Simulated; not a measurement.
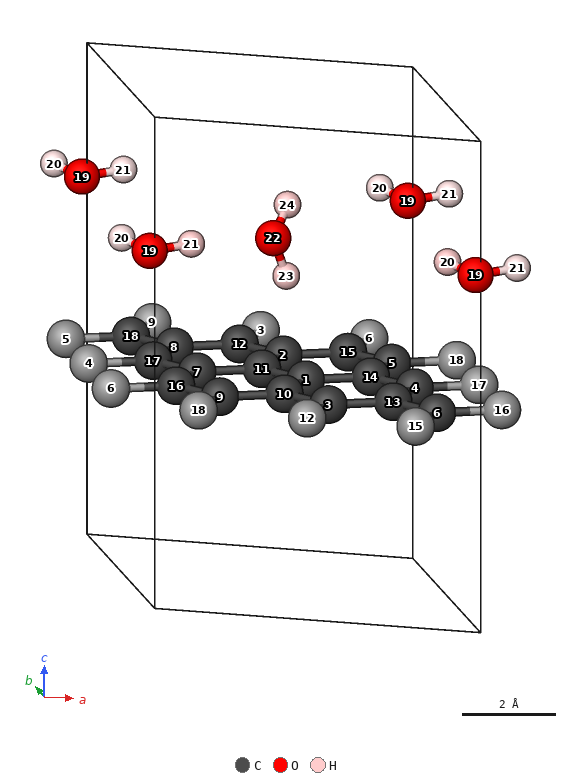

Figure 1. The structure as given in the input (ball-and-stick view of the cell of the calculation, with the vacuum cut short, seen slightly off an axis; neighbours outside the cell are drawn fainter; atoms are numbered from 1 in the order of the input).

Single-point calculation, with input and output: C₉H₂O

The run: single-point calculation of C₉H₂O (slab, 24 atoms in the cell). Method and program: DFT PBE+D3(BJ), scalar-relativistic, plane waves, PAW, no spin polarisation.

The structure derives from an entry of the Crystallography Open Database. It belongs to a series of runs on one base structure; here: the whole at its places in the relaxed adsorbed structure. Figures and captions count atoms from 1; the log counts them from 0 in places.

## Input file
```yaml
crystal:
  lattice:
    - [7.3951485247, 0.0, 0.0]
    - [-3.6975742623, 6.4043864871, 0.0]
    - [0.0, 0.0, 19.5677100066]
  atoms:
    - { symbol: C, position: [0.5555555556, 0.4444444444, 0.408836803] }
    - { symbol: C, position: [0.5564756635, 0.7782184288, 0.4088503232] }
    - { symbol: C, position: [0.5558052216, 0.1104293581, 0.4087623126] }
    - { symbol: C, position: [0.8897563282, 0.4447549033, 0.4088905171] }
    - { symbol: C, position: [0.8892153261, 0.777351085, 0.4087965105] }
    - { symbol: C, position: [0.8888213563, 0.1110055864, 0.4086108291] }
    - { symbol: C, position: [0.2223153593, 0.4437767678, 0.4087049422] }
    - { symbol: C, position: [0.2220846105, 0.777791166, 0.4088798692] }
    - { symbol: C, position: [0.2228136426, 0.1112569056, 0.4085156739] }
    - { symbol: C, position: [0.4441382527, 0.2217977744, 0.4085779188] }
    - { symbol: C, position: [0.4447848367, 0.5551872077, 0.4088378033] }
    - { symbol: C, position: [0.445104631, 0.8892373227, 0.4088553499] }
    - { symbol: C, position: [0.778257124, 0.2216608444, 0.4087615191] }
    - { symbol: C, position: [0.778785686, 0.5561563285, 0.4089006819] }
    - { symbol: C, position: [0.777739733, 0.8887929031, 0.4087095421] }
    - { symbol: C, position: [0.1117284633, 0.2224995747, 0.4085022236] }
    - { symbol: C, position: [0.1109992747, 0.5554702371, 0.4088897198] }
    - { symbol: C, position: [0.11147046, 0.8883940847, 0.4087475742] }
    - { symbol: O, position: [-0.0110022444, 0.0205924892, 0.5740303271] }
    - { symbol: H, position: [-0.0802660644, 0.1013380257, 0.5800492993] }
    - { symbol: H, position: [0.1379970443, 0.1251844691, 0.5772343902] }
    - { symbol: O, position: [0.4314919652, 0.3255790636, 0.5748796843] }
    - { symbol: H, position: [0.4825354961, 0.3793436068, 0.5292439705] }
    - { symbol: H, position: [0.5004315935, 0.4472290718, 0.6043013076] }
basis:
  ecutwfc: 420
kpoints:
  mp_grid: { grid: [3, 3, 1] }
hamiltonian:
  xc: pbe
  dispersion: d3bj
scf:
  occupations: { method: gaussian, width: 0.05 }
output:
  forces: true
  eigenvalues: true
  write_density: true
  volumetric_format: npy
efield:
  axis: 3
  dipole_correction: true
  ramp_width: 0.04
```

Machine: 2 threads of Arm Neoverse V1, 24 GiB of memory available, shared host.

Launched with:
```bash
dft run input.yaml --threads 2 --pin off --max-ram 6144MiB --backend cpu --events-out ev --progress --plain --runs-dir out
```

## The program's output
```
Engine: dft, aarch64-unknown-linux-gnu
Pseudopotentials: kind: paw
Pseudopotential: C, paw, valence charge 4, recommended cutoff 420 eV (normal), C.paw
Pseudopotential: O, paw, valence charge 6, recommended cutoff 420 eV (normal), O.paw
Pseudopotential: H, paw, valence charge 1, recommended cutoff 420 eV (normal), H.paw
Functional definition: PBE
  parameter kappa = 0.804
  parameter beta = 0.06672455060314922
  exchange = pbe_x(kappa = kappa, mu = beta*pi^2/3)
  correlation = pbe_c(beta = beta)
Crystal: 24 atoms, lattice volume = 926.754 Å³
Basis set: ecut = 420 eV, 18089 PW (Γ), exchange–correlation on 100×100×270 points (8 copies of the dense FFT grid, shifted against one another)
Bands: 68, of which v1, the nominal top of the filled ones, is band 44 counted from 1 (43 counted from 0)
Symmetry: 1 space group operations
Space group: P1 (ITA 1), of the structure as read, at distance tolerance 9.7e-5 Å
k-points: 5 of 9 (time reversal used)
Non-local potential: C, projectors of the file, l = 0: 2, l = 1: 2, l = 2: 1
Non-local potential: O, projectors of the file, l = 0: 2, l = 1: 2, l = 2: 1
Non-local potential: H, projectors of the file, l = 0: 2, l = 1: 1
PAW form: soft (Blöchl's): semilocal exchange-correlation on the pseudo side does not see the compensation charge
PAW one-centre angular grid: C, 110 points (default); XC on 64 Gauss nodes
PAW one-centre angular grid: O, 110 points (default); XC on 64 Gauss nodes
PAW one-centre angular grid: H, 110 points (default); XC on 64 Gauss nodes
Initial density: superposition of atomic densities (neutral atoms: chi_scale 0, normalization atom), corrected by the library's trained network
Initial wavefunctions: pseudopotential atomic-orbital guess
Functional: x = pbe(κ = 0.804, μ = 0.2195149727645171), c = pbe(β = 0.06672455060314922)
SCF iter   1: F=—  HF=-5717.433834 eV  |F-HF|=—  |Δ(HF+E_count)|=         —  Δρ=2.10e-3  dr2=6.44e-2  ethr=1.77e-3  p=-0.095 e·Å  D=-1.85e-2 V/Å  ΔV_dip=0.36 eV  dr2_dipole=5.31e-4  V_vac-E_F(+/−)=4.71/4.34 eV  ⟨swp⟩=9.2  Hψ=1856  notcnv=0  defer=67
efield: sawtooth ramp at fractional position 0.9864 (placed from the atoms, in the widest stretch of the axis that holds none; the zero of the levels goes with the place), width 0.0400; the density the first Hamiltonian is built on has a dipole p = -0.095 e·Å; the dipole correction subtracts the counter field D = -1.85e-2 V/Å, which shifts the + side's vacuum level by +0.36 eV against the − side's; the planar-averaged density in the ramp window peaks in size at 3.5e-5 e/Å³
preconditioner: auto → LDOS  [insulator: Δε(μ)=0.086 eV  Ē_g=14.546 eV  σ=0.050 eV  W_gap=0.78  n_scr=94 (ndim 8)  ℏωp=11.4 eV  f_vac=0.726  D(μ)=3.80/eV (n_scr^D=4)  ε∞_Penn≈1.6  β→1.0]
SCF iter   2: F=—  HF=-5717.429239 eV  |F-HF|=—  |Δ(HF+E_count)|=   4.59e-3  Δρ=2.25e-3  dr2=4.05e-2  ethr=7.32e-5  p=-0.065 e·Å  D=-1.26e-2 V/Å  ΔV_dip=0.25 eV  dr2_dipole=2.44e-5  V_vac-E_F(+/−)=4.51/4.26 eV  ⟨swp⟩=3.2  Hψ=753  notcnv=0  defer=83
SCF iter   3: F=—  HF=-5717.422935 eV  |F-HF|=—  |Δ(HF+E_count)|=   6.30e-3  Δρ=1.55e-3  dr2=1.80e-2  ethr=4.60e-5  p=-0.068 e·Å  D=-1.32e-2 V/Å  ΔV_dip=0.26 eV  dr2_dipole=8.60e-6  V_vac-E_F(+/−)=4.52/4.26 eV  ⟨swp⟩=3.0  Hψ=619  notcnv=0  defer=83
SCF iter   4: F=—  HF=-5717.418764 eV  |F-HF|=—  |Δ(HF+E_count)|=   4.17e-3  Δρ=4.80e-4  dr2=1.95e-3  ethr=2.05e-5  p=-0.065 e·Å  D=-1.27e-2 V/Å  ΔV_dip=0.25 eV  dr2_dipole=2.14e-6  V_vac-E_F(+/−)=4.50/4.25 eV  ⟨swp⟩=2.0  Hψ=590  notcnv=0  defer=83
SCF iter   5: F=—  HF=-5717.418427 eV  |F-HF|=—  |Δ(HF+E_count)|=   3.37e-4  Δρ=1.19e-4  dr2=1.43e-4  ethr=2.21e-6  p=-0.064 e·Å  D=-1.25e-2 V/Å  ΔV_dip=0.24 eV  dr2_dipole=3.98e-8  V_vac-E_F(+/−)=4.50/4.25 eV  ⟨swp⟩=2.0  Hψ=468  notcnv=0  defer=83
SCF iter   6: F=—  HF=-5717.418433 eV  |F-HF|=—  |Δ(HF+E_count)|=   6.59e-6  Δρ=3.62e-5  dr2=1.21e-5  ethr=1.63e-7  p=-0.064 e·Å  D=-1.25e-2 V/Å  ΔV_dip=0.24 eV  dr2_dipole=2.77e-12  V_vac-E_F(+/−)=4.49/4.25 eV  ⟨swp⟩=2.0  Hψ=482  notcnv=0  defer=83
SCF iter   7: F=—  HF=-5717.418502 eV  |F-HF|=—  |Δ(HF+E_count)|=   6.92e-5  Δρ=1.65e-5  dr2=2.42e-6  ethr=1.38e-8  p=-0.064 e·Å  D=-1.25e-2 V/Å  ΔV_dip=0.24 eV  dr2_dipole=2.13e-10  V_vac-E_F(+/−)=4.49/4.25 eV  ⟨swp⟩=2.8  Hψ=509  notcnv=0  defer=83
SCF iter   8: F=—  HF=-5717.418504 eV  |F-HF|=—  |Δ(HF+E_count)|=   1.41e-6  Δρ=3.68e-6  dr2=1.39e-7  ethr=2.76e-9  p=-0.064 e·Å  D=-1.25e-2 V/Å  ΔV_dip=0.24 eV  dr2_dipole=5.91e-11  V_vac-E_F(+/−)=4.49/4.25 eV  ⟨swp⟩=3.0  Hψ=478  notcnv=0  defer=83
SCF iter   9: F=-5717.418505 eV  HF=-5717.418505 eV  |F-HF|=2.31e-7  |Δ(HF+E_count)|=   8.93e-7  Δρ=1.14e-6  dr2=1.24e-8  ethr=1.14e-10  p=-0.064 e·Å  D=-1.25e-2 V/Å  ΔV_dip=0.24 eV  dr2_dipole=1.97e-12  V_vac-E_F(+/−)=4.49/4.25 eV  ⟨swp⟩=33.2  Hψ=2993  notcnv=0
SCF 1 converged in 9 iterations: F = -5717.418505 eV  dr2 = 1.24e-8
  greatest PAW one-centre occupation: 0.867 electrons in one spin orbital (limit 2), on the O atom at site 18 (counted from 0), in its partial waves of l = 0
```

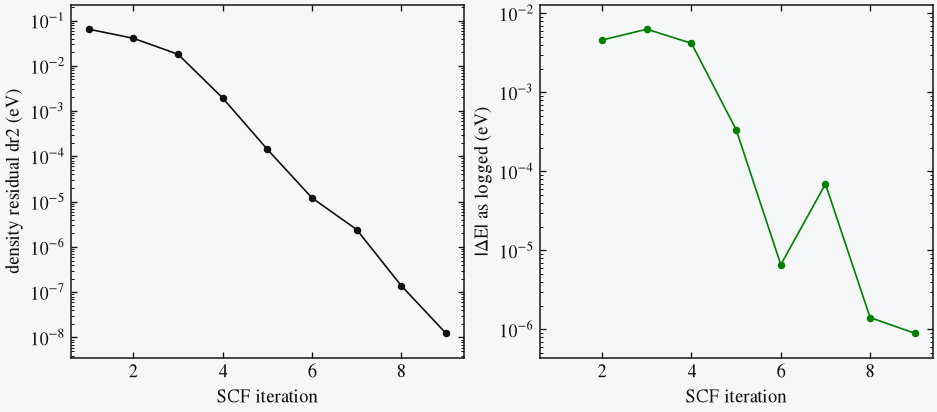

Figure 2. Convergence of the self-consistent field: density residual dr2 and size of the energy change against the SCF iteration. The residual falls at every step.

```
SCF converged after 9 iterations
Free energy (F): -5717.418505 eV
Harris-Foulkes:  -5717.418505 eV  (|F-HF|=2.31e-7)
Internal energy: -5717.413094 eV  (E = F + TS)
E sigma→0 (E₀):  -5717.415800 eV
Entropy (-TS):   -0.005411 eV (-0.225 meV/atom)
Fermi energy:    -2.174085 eV
Dipole field:    D = -0.012470 V/Å  (p = -0.063866 e·Å, saw-weighted, corrected)
Work function:   Φ+ = 4.4926 eV   Φ− = 4.2486 eV
Levels:          The Fermi level and band energies are counted from a zero that moves with the ramp; work functions are not
--- Per-component energies (eV) ---
  E_band       = -998.511242
  E_kinetic    = 2040.175815
  E_local      = -34361.406155  (includes V_loc(G=0)·N_el)
  E_nonlocal   = 594.666004
  E_hartree    = 16114.025821
  E_xc         = -1044.927408
  E_vxc        = -1300.712480  (∫ρ·V_xc dr)
  E_paw        = -2107.569086  (= ΣΔE_a)
  E_vpaw       = -197.841184  (= ΣTr[D̂ρ^β])
  E_aug_tail   = 0.000127  (compensation charges beyond the density's cutoff)
  E_efield     = 0.000398  (sawtooth field / dipole correction)
  E_vefield    = -1.450709  (∫n·V_field dr)
  E_ewald      = 13049.457058
  E_disp       = -1.835670  (pairwise vdW)
  E_smearing   = -0.005411  (= −TS)
  E_closure    = 0.000000  (closes the sum)
  Σ components = -5717.418505   (vs F -5717.418505, Δ=0.00e0)
--- Forces (eV/Å), atoms counted from 1 ---
  atom   1  C     -0.00445754    -0.00939174    -0.00107770
  atom   2  C     -0.00721369     0.00367495    -0.00017070
  atom   3  C      0.01036365     0.00254522     0.00035684
  atom   4  C     -0.00795056     0.00480276    -0.00021132
  atom   5  C      0.00950621     0.00308899     0.00015952
  atom   6  C     -0.00009053    -0.01222686     0.00079094
  atom   7  C      0.00996151     0.00377690    -0.00023433
  atom   8  C     -0.00063792    -0.01115404    -0.00007041
  atom   9  C     -0.00842295     0.00285604     0.00032159
  atom  10  C     -0.00027705     0.01169045    -0.00011611
  atom  11  C     -0.00880912    -0.00431622     0.00010475
  atom  12  C      0.00805559    -0.00226805    -0.00015272
  atom  13  C     -0.00981836    -0.00335512     0.00019557
  atom  14  C      0.00881257    -0.00438731    -0.00021276
  atom  15  C     -0.00136749     0.01163201     0.00050283
  atom  16  C      0.00838248    -0.00268256     0.00053125
  atom  17  C     -0.00192422     0.01102401     0.00018236
  atom  18  C     -0.00778977    -0.00451504    -0.00019121
  atom  19  O      0.01206278     0.02007258     0.00028278
  atom  20  H     -0.00880703    -0.00593304    -0.00000075
  atom  21  H     -0.00148277    -0.01422058    -0.00135235
  atom  22  O      0.00421469     0.02219290    -0.00738292
  atom  23  H     -0.00320691    -0.00878790     0.01618679
  atom  24  H      0.00088763    -0.01413278    -0.00844249
  max |Σ_I F_I| component: 1.44e-5 eV/Å
--- Band table (eV; the first three rows and the last of 5) ---
  k-point 0: bands = ["-23.4964", "-22.3726", "-21.7016", "-19.1677", "-19.1389", "-19.1239", "-19.1179", "-19.0961", "-19.0665", "-14.8109", "-14.8082", "-14.7509", "-14.7482", "-12.7618", "-12.7331", "-11.8607", "-11.8475", "-11.8166", "-11.8046", "-11.7866", "-11.7776", "-11.2963", "-10.2581", "-9.7766", "-8.0067", "-7.9910", "-7.9795", "-7.9707", "-7.9448", "-7.9246", "-7.7880", "-6.8872", "-6.8234", "-6.8093", "-6.7974", "-6.7809", "-6.7584", "-6.4777", "-5.4458", "-5.2188", "-5.2146", "-4.4482", "-2.2293", "-2.2118", "-2.1358", "-2.1200", "0.6315", "1.5428", "2.3050", "2.6507", "2.6915", "2.7316", "2.7408", "2.7754", "2.7816", "3.1001", "3.2274", "3.5080", "4.2589", "4.4298", "4.5560", "4.6290", "4.7206", "4.8335", "5.0981", "5.1021", "5.1863", "5.2904"]
  k-point 1: bands = ["-23.4962", "-22.3728", "-21.4109", "-20.5428", "-19.7036", "-19.6661", "-18.0270", "-17.9927", "-17.2144", "-16.4507", "-16.4235", "-14.5596", "-13.9860", "-13.9581", "-13.1187", "-13.0835", "-11.3553", "-11.3231", "-11.2869", "-10.3684", "-10.3136", "-10.2551", "-9.4384", "-9.2058", "-9.2008", "-8.8851", "-8.5349", "-8.4309", "-8.3443", "-8.2970", "-7.7744", "-7.4262", "-7.4037", "-6.9456", "-6.5687", "-6.3351", "-5.7885", "-5.6223", "-5.5998", "-5.4411", "-4.9609", "-4.4533", "-3.9878", "-3.9526", "-0.4740", "-0.4535", "0.0379", "1.0383", "1.1325", "1.1680", "1.9245", "2.3433", "2.6993", "3.0234", "3.4160", "3.5107", "3.7760", "3.8655", "3.9674", "3.9963", "4.0276", "4.3089", "4.4472", "4.6788", "4.9652", "5.1031", "5.1348", "5.2430"]
  k-point 2: bands = ["-23.4962", "-22.3728", "-21.4109", "-20.5428", "-19.7031", "-19.6667", "-18.0265", "-17.9932", "-17.2149", "-16.4502", "-16.4237", "-14.5578", "-13.9856", "-13.9592", "-13.1182", "-13.0850", "-11.3548", "-11.3247", "-11.2858", "-10.3699", "-10.3159", "-10.2537", "-9.4388", "-9.2051", "-9.2003", "-8.8830", "-8.5365", "-8.4301", "-8.3427", "-8.2950", "-7.7657", "-7.4359", "-7.4107", "-6.9479", "-6.5551", "-6.3321", "-5.7918", "-5.6390", "-5.6004", "-5.4284", "-4.9627", "-4.4567", "-3.9797", "-3.9576", "-0.4711", "-0.4584", "0.0485", "1.0422", "1.1335", "1.1661", "1.9283", "2.2891", "2.7018", "3.0561", "3.4339", "3.4979", "3.7643", "3.8968", "3.9629", "3.9918", "4.0341", "4.2687", "4.4603", "4.7090", "4.9771", "5.1061", "5.1568", "5.2421"]
  k-point 4: bands = ["-23.4963", "-22.3725", "-21.4108", "-20.5434", "-19.7015", "-19.6675", "-18.0254", "-17.9948", "-17.2144", "-16.4493", "-16.4249", "-14.5585", "-13.9857", "-13.9585", "-13.1185", "-13.0844", "-11.3548", "-11.3256", "-11.2856", "-10.3685", "-10.3150", "-10.2572", "-9.4377", "-9.2047", "-9.2013", "-8.8841", "-8.5359", "-8.4328", "-8.3424", "-8.2968", "-7.7805", "-7.4388", "-7.3901", "-6.9467", "-6.5524", "-6.3336", "-5.7903", "-5.6226", "-5.6002", "-5.4419", "-4.9598", "-4.4521", "-3.9749", "-3.9634", "-0.4817", "-0.4471", "0.0437", "1.0229", "1.1320", "1.1679", "1.9079", "2.3069", "2.7050", "3.0674", "3.4502", "3.5872", "3.8095", "3.8633", "3.9251", "3.9607", "4.0076", "4.2505", "4.4479", "4.6713", "4.8960", "5.1099", "5.1673", "5.2438"]
```

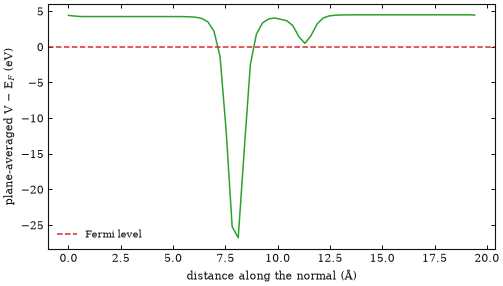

Figure 3. Plane average of the electrostatic potential energy of an electron across the cell, from the Fermi level. The vacuum level lies 4.49 eV above the Fermi level on the upper side and 4.25 eV on the lower.

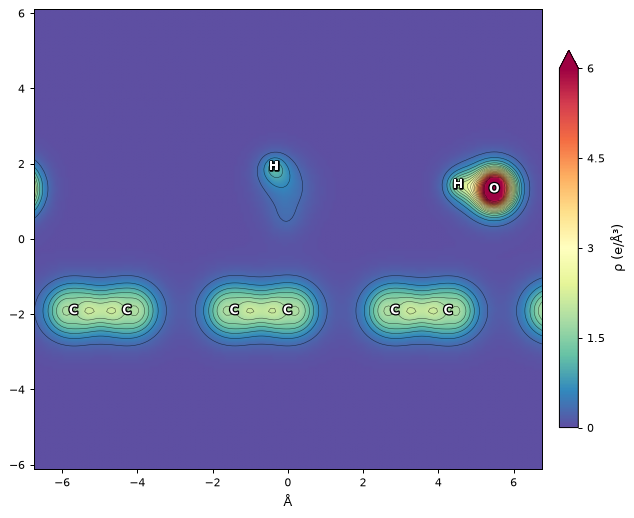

Figure 4. Valence charge density (pseudo) on the (110) plane of the calculation cell, a cut from vacuum to vacuum. The section cuts through C, O and H sites. O–H (0.97 Å): ρ is about 3.7 e/Å³ halfway. C–C (1.42 Å): the density is about 2 e/Å³ at the midpoint. The density dies away to nearly zero in the vacuum. Core electrons are frozen (PAW), so the fields are smoothed inside the atomic spheres.

## Results in brief

```tsv
quantity	value
outcome	converged
electrons treated	88
free energy	−5717.4185 eV
work function, top face	4.49 eV
work function, bottom face	4.25 eV
Fermi energy	−2.174 eV
gap on the k-point mesh	0.08 eV
work function (upper face)	4.49 eV
largest force (length of the vector)	0.024 eV/Å
wall time	24 s (CPU time 47 s)
peak memory	1.1 GiB
```
